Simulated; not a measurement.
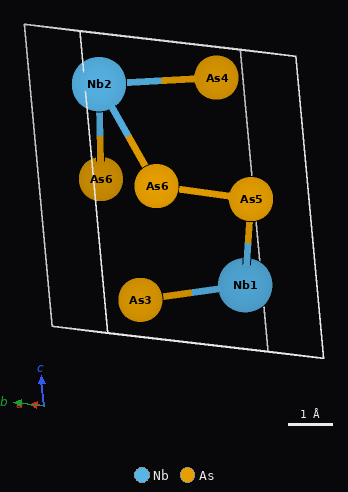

**Figure 1.** The input geometry of run 1 (ball-and-stick view of the cell of the calculation, set on other vectors, seen at an oblique angle; atoms are numbered from 1 in the order of the input).

**NbAs$_{2}$: a failed or faulty run and its cure**

System: NbAs$_{2}$ (P1, 6 atoms in the cell).
Method of run 1: DFT PBE, scalar-relativistic, plane waves, PAW, no spin polarisation.

The structure derives from an entry of the Crystallography Open Database. The run did not end well. Text and figures count atoms from 1; the logs count them from 0 in places.

### Input, run 1
```yaml
crystal:
  lattice:
    - [4.684, -1.698, 0.0]
    - [4.684, 1.698, 0.0]
    - [-3.83093, 0.0, 6.79326]
  atoms:
    - { symbol: Nb, position: [0.1747656275, 0.1570180155, 0.2128636487] }
    - { symbol: Nb, position: [0.8756327736, 0.8494105867, 0.8300092079] }
    - { symbol: As, position: [0.4081732504, 0.3913843769, 0.1233788151] }
    - { symbol: As, position: [0.5425133123, 0.6437436858, 0.8973005575] }
    - { symbol: As, position: [0.8286248861, 0.9288580932, 0.5046233551] }
    - { symbol: As, position: [0.1721185182, 0.0643459422, 0.5117248476] }
basis:
  ecutwfc: 420
kpoints:
  mp_grid: { grid: [6, 6, 4] }
hamiltonian:
  xc: pbe
scf:
  occupations: { method: gaussian, width: 0.1 }
output:
  forces: true
  stress: true
  eigenvalues: true
relax:
  adjacent_minimum: "off"
  f_tol: 0.005
  max_steps: 1
  cell: { stress_tol: 0.05 }
```

Launched with:
```bash
dft run input.yaml --threads 1 --pin off --max-ram 2560MiB --backend cpu --events-out ev --progress --plain --runs-dir out
```

Hardware: 1 thread of Intel Xeon @ 2.70GHz, 189 GiB of memory available, shared host.

### Output, shortened to warnings, some set-up lines, iterations and results (run 1)
```
Error: variable-cell relaxation did not converge after 1 steps: max|allowed force component| = 2.65e0 eV/Å (threshold 5.0e-3), largest principal stress residual = 1.31e1 GPa on the free part of the cell (threshold 5.0e-2). Raise `relax.max_steps` over both its present limit and 1, loosen the thresholds, or start from a cell closer to the target (`relax.cell.p_target` or …
Basis set: ecut = 420 eV, 2131 PW (Γ), exchange–correlation on 72×72×108 points (8 copies of the dense FFT grid, shifted against one another)
Symmetry: 1 space group operations
k-points: 76 of 144 (time reversal used)
Initial density: superposition of atomic densities (neutral atoms: chi_scale 0, normalization atom), corrected by the library's trained network
[...]
SCF iter   1: F=—  HF=-28531.058191 eV  |F-HF|=—  |Δ(HF+E_count)|=         —  Δρ=5.30e-3  dr2=2.01e-2  ethr=1.77e-3  ⟨swp⟩=6.1  Hψ=14563  notcnv=0
SCF iter   2: F=—  HF=-28531.059899 eV  |F-HF|=—  |Δ(HF+E_count)|=   1.71e-3  Δρ=3.16e-3  dr2=7.69e-3  ethr=2.34e-5  ⟨swp⟩=1.0  Hψ=4577  notcnv=0
SCF iter   3: F=—  HF=-28531.061579 eV  |F-HF|=—  |Δ(HF+E_count)|=   1.68e-3  Δρ=4.70e-4  dr2=3.02e-4  ethr=8.94e-6  ⟨swp⟩=2.0  Hψ=6287  notcnv=0
SCF iter   4: F=—  HF=-28531.061275 eV  |F-HF|=—  |Δ(HF+E_count)|=   3.04e-4  Δρ=2.81e-4  dr2=8.73e-5  ethr=3.52e-7  ⟨swp⟩=2.0  Hψ=6884  notcnv=0
SCF iter   5: F=—  HF=-28531.061286 eV  |F-HF|=—  |Δ(HF+E_count)|=   1.05e-5  Δρ=6.88e-5  dr2=8.68e-6  ethr=1.01e-7  ⟨swp⟩=2.0  Hψ=6884  notcnv=0
SCF iter   6: F=—  HF=-28531.061282 eV  |F-HF|=—  |Δ(HF+E_count)|=   3.78e-6  Δρ=2.19e-5  dr2=9.62e-7  ethr=1.01e-8  ⟨swp⟩=2.0  Hψ=6885  notcnv=0
SCF iter   7: F=—  HF=-28531.061378 eV  |F-HF|=—  |Δ(HF+E_count)|=   9.66e-5  Δρ=6.56e-6  dr2=1.23e-7  ethr=1.12e-9  ⟨swp⟩=2.0  Hψ=6885  notcnv=0
SCF iter   8: F=—  HF=-28531.061378 eV  |F-HF|=—  |Δ(HF+E_count)|=   8.69e-8  Δρ=3.91e-6  dr2=2.66e-8  ethr=1.43e-10  ⟨swp⟩=2.0  Hψ=6885  notcnv=0
SCF iter   9: F=—  HF=-28531.061378 eV  |F-HF|=—  |Δ(HF+E_count)|=   1.01e-9  Δρ=9.33e-7  dr2=2.14e-9  ethr=3.10e-11  ⟨swp⟩=2.9  Hψ=6640  notcnv=0
SCF iter  10: F=—  HF=-28531.061378 eV  |F-HF|=—  |Δ(HF+E_count)|=  1.02e-10  Δρ=2.54e-7  dr2=1.67e-10  ethr=2.49e-12  ⟨swp⟩=2.0  Hψ=6663  notcnv=0
SCF iter  11: F=-28531.061378 eV  HF=-28531.061378 eV  |F-HF|=4.73e-11  |Δ(HF+E_count)|=  4.73e-11  Δρ=1.47e-7  dr2=3.33e-11  ethr=1.00e-12  ⟨swp⟩=8.0  Hψ=16382  notcnv=0
SCF 1 converged in 11 iterations: F = -28531.061378 eV  dr2 = 3.33e-11
relax step   1: F+E_penalty+E_count = -28531.06137824 eV  Δ(F+E_penalty+E_count) = +0.000e0 eV  max|allowed force component| = 2.648e0 eV/Å  Δτ_max = 0.0000 Å  P = +5.226 GPa …
Step failed. What follows is not a result of the run: it is the report of the last solve that finished, which converged after 11 SCF iterations.
Free energy (F): -28531.061378 eV
Harris-Foulkes:  -28531.061378 eV  (|F-HF|=4.73e-11)
Internal energy: -28531.055868 eV  (E = F + TS)
E sigma→0 (E₀):  -28531.058623 eV
Entropy (-TS):   -0.005510 eV (-0.918 meV/atom)
Fermi energy:    14.785217 eV
--- Per-component energies (eV) ---
  E_band       = -899.024000
  E_kinetic    = 1206.745386
  E_local      = -7377.602201  (includes V_loc(G=0)·N_el)
  E_nonlocal   = -2442.073141
  E_hartree    = 3875.143132
  E_xc         = -671.464346
  E_vxc        = -747.963846  (∫ρ·V_xc dr)
  E_paw        = -13488.708663  (= ΣΔE_a)
  E_vpaw       = 711.583315  (= ΣTr[D̂ρ^β])
  E_aug_tail   = 0.000046  (compensation charges beyond the density's cutoff)
  E_ewald      = -9633.096082
  E_smearing   = -0.005510  (= −TS)
  E_closure    = -0.000000  (closes the sum)
  Σ components = -28531.061378   (vs F -28531.061378, Δ=0.00e0)
--- Forces (eV/Å), atoms counted from 1 ---
  atom   1  Nb    -0.95181486     0.94527226     0.00238443
  atom   2  Nb    -2.64848869     1.32178931    -1.58526605
  atom   3  As     1.64961253    -0.10562887    -0.18241804
  atom   4  As     1.39994741    -1.82509093     0.67178111
  atom   5  As    -2.07848272    -0.58972931    -1.13178560
  atom   6  As     2.62922726     0.25338778     2.22530308
  max |Σ_I F_I| component: 1.07e-6 eV/Å
--- Stress (GPa, compression-positive) ---
       10.926565      -4.466061      -2.093880
       -4.466061       1.899915      -0.309672
       -2.093880      -0.309672       2.851115
  P = ⅓ Tr σ = 5.2259 GPa (52.259 kbar)
End of that report.
Error: variable-cell relaxation did not converge after 1 steps: max|allowed force component| = 2.65e0 eV/Å (threshold 5.0e-3), largest principal stress residual = 1.31e1 GPa on the free part of the cell (threshold 5.0e-2). Raise `relax.max_steps` over both its present limit and 1, loosen the …
```

> What should be changed in this input?

The run did not converge: “variable-cell relaxation did not converge after 1 steps: max|allowed force component| = 2.65e0 eV/Å (threshold 5.0e-3), largest principal stress residual = 1.31e1 GPa on the free part of the cell (threshold 5.0e-2). Raise `relax.max_steps` over both its present limit and 1, loosen the thresholds, or start from a cell closer to the target (`relax.cell.p_target` or `relax.cell.sigma_target`) …” Its last values are not results.

A run of the same system that converges differs from this input as follows (lines with − go, lines with + come):
```diff
-  max_steps: 1
+  max_steps: 100
```

### Output, shortened to warnings, some set-up lines, iterations and results (run 2)
```
Basis set: ecut = 420 eV, 2131 PW (Γ), exchange–correlation on 72×72×108 points (8 copies of the dense FFT grid, shifted against one another)
Symmetry: 1 space group operations
k-points: 76 of 144 (time reversal used)
Initial density: superposition of atomic densities (neutral atoms: chi_scale 0, normalization atom), corrected by the library's trained network
[...]
SCF iter   1: F=—  HF=-28531.058191 eV  |F-HF|=—  |Δ(HF+E_count)|=         —  Δρ=5.30e-3  dr2=2.01e-2  ethr=1.77e-3  ⟨swp⟩=6.1  Hψ=14563  notcnv=0
SCF iter   2: F=—  HF=-28531.059899 eV  |F-HF|=—  |Δ(HF+E_count)|=   1.71e-3  Δρ=3.16e-3  dr2=7.69e-3  ethr=2.34e-5  ⟨swp⟩=1.0  Hψ=4577  notcnv=0
SCF iter   3: F=—  HF=-28531.061579 eV  |F-HF|=—  |Δ(HF+E_count)|=   1.68e-3  Δρ=4.70e-4  dr2=3.02e-4  ethr=8.94e-6  ⟨swp⟩=2.0  Hψ=6287  notcnv=0
SCF iter   4: F=—  HF=-28531.061275 eV  |F-HF|=—  |Δ(HF+E_count)|=   3.04e-4  Δρ=2.81e-4  dr2=8.73e-5  ethr=3.52e-7  ⟨swp⟩=2.0  Hψ=6884  notcnv=0
SCF iter   5: F=—  HF=-28531.061383 eV  |F-HF|=—  |Δ(HF+E_count)|=   1.08e-4  Δρ=6.88e-5  dr2=8.68e-6  ethr=1.01e-7  ⟨swp⟩=2.0  Hψ=6884  notcnv=0
[... 60 lines ...]
SCF iter   4: F=—  HF=-28532.341916 eV  |F-HF|=—  |Δ(HF+E_count)|=   8.64e-8  Δρ=7.20e-7  dr2=3.13e-10  ethr=9.49e-12  ⟨swp⟩=2.0  Hψ=7217  notcnv=0
SCF iter   5: F=-28532.341916 eV  HF=-28532.341916 eV  |F-HF|=1.46e-11  |Δ(HF+E_count)|=  6.26e-10  Δρ=9.86e-8  dr2=1.34e-11  ethr=1.00e-12  ⟨swp⟩=2.0  Hψ=7071  notcnv=0
SCF iter   6: F=-28532.341916 eV  HF=-28532.341916 eV  |F-HF|=7.28e-12  |Δ(HF+E_count)|=    0.00e0  Δρ=2.43e-8  dr2=1.06e-12  ethr=1.00e-12  ⟨swp⟩=2.2  Hψ=11491  notcnv=0
SCF 8 converged in 6 iterations: F = -28532.341916 eV  dr2 = 1.06e-12
relax step   8: F+E_penalty+E_count = -28532.34191570 eV  Δ(F+E_penalty+E_count) = -4.082e-4 eV  max|allowed force component| = 1.285e-3 eV/Å  Δτ_max = 0.0000 Å  P = +0.002 …
basis re-selected at this cell: Δ(F+E_penalty+E_count) = -4.082e-4 eV, ΔP = +0.001 GPa vs the last step (what re-selecting the basis moved, of the pressure what is left beyond the Pulay correction that the steps carried, after the strain that the cell walked since its last selection, with what the …
SCF converged after 6 iterations
Free energy (F): -28532.341916 eV
Harris-Foulkes:  -28532.341916 eV  (|F-HF|=7.28e-12)
Internal energy: -28532.337240 eV  (E = F + TS)
E sigma→0 (E₀):  -28532.339578 eV
Entropy (-TS):   -0.004676 eV (-0.779 meV/atom)
Fermi energy:    14.222478 eV
--- Per-component energies (eV) ---
  E_band       = -929.511521
  E_kinetic    = 1202.641495
  E_local      = -7467.321961  (includes V_loc(G=0)·N_el)
  E_nonlocal   = -2442.411181
  E_hartree    = 3906.247492
  E_xc         = -669.993172
  E_vxc        = -746.034363  (∫ρ·V_xc dr)
  E_paw        = -13488.878124  (= ΣΔE_a)
  E_vpaw       = 711.119472  (= ΣTr[D̂ρ^β])
  E_aug_tail   = 0.000047  (compensation charges beyond the density's cutoff)
  E_ewald      = -9572.621836
  E_smearing   = -0.004676  (= −TS)
  E_closure    = -0.000000  (closes the sum)
  Σ components = -28532.341916   (vs F -28532.341916, Δ=0.00e0)
--- Forces (eV/Å), atoms counted from 1 ---
  atom   1  Nb     0.00091437     0.00003295    -0.00083751
  atom   2  Nb    -0.00091494     0.00008001     0.00100252
  atom   3  As    -0.00128165     0.00003755     0.00019956
  atom   4  As     0.00128544    -0.00014449    -0.00030488
  atom   5  As     0.00038500    -0.00002318     0.00021468
  atom   6  As    -0.00038821     0.00001716    -0.00027439
  max |Σ_I F_I| component: 2.71e-8 eV/Å
--- Stress (GPa, compression-positive) ---
        0.001007      -0.000529       0.000893
       -0.000529      -0.000908       0.000390
        0.000893       0.000390       0.006030
  P = ⅓ Tr σ = 0.0020 GPa (0.020 kbar)
--- Relaxed structure (7 steps of the walk, 7 accepted, 1 SCFs on fresh bases) ---
  F+E_penalty+E_count = -28532.34191570 eV   max|allowed force component| = 1.285e-3 eV/Å   (the final SCF, on the basis selected at the relaxed cell)
  cell:  # Å, volume = 110.2831 Å³
    - [4.718733873273238, -1.7051964862413331, -0.0017894346608347197]
    - [4.718742451079195, 1.7052201484575307, -0.0017954220645769858]
    - [-3.861941080171855, -2.1653405336178648e-5, 6.854385567434499]
[...]
```

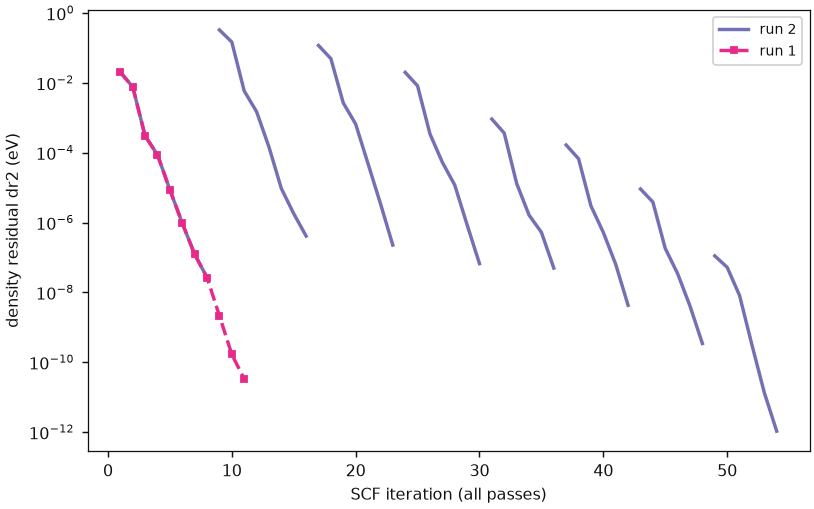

**Figure 2.** Convergence of the two runs: density residual dr2 against the SCF iteration. A break in a curve parts two SCF passes. Run 2 takes 54 iterations in all, and run 1 stops after 11.

### The two runs side by side

| quantity | run 1 | run 2 |
| --- | --- | --- |
| outcome | not converged | converged |
| free energy per atom (eV) | – | −4755.3903 |
| gap on the mesh (eV) | – | 0.00 |
| pressure (GPa) | – | 0.00 |
| volume per atom (Å³) | – | 18.38 |
| largest force (eV/Å) | – | 0.001 |
| SCF iterations | – | 54 |
| irreducible k-points | – | 76 |
| wall time (shared host) | 63 s | 5 min |
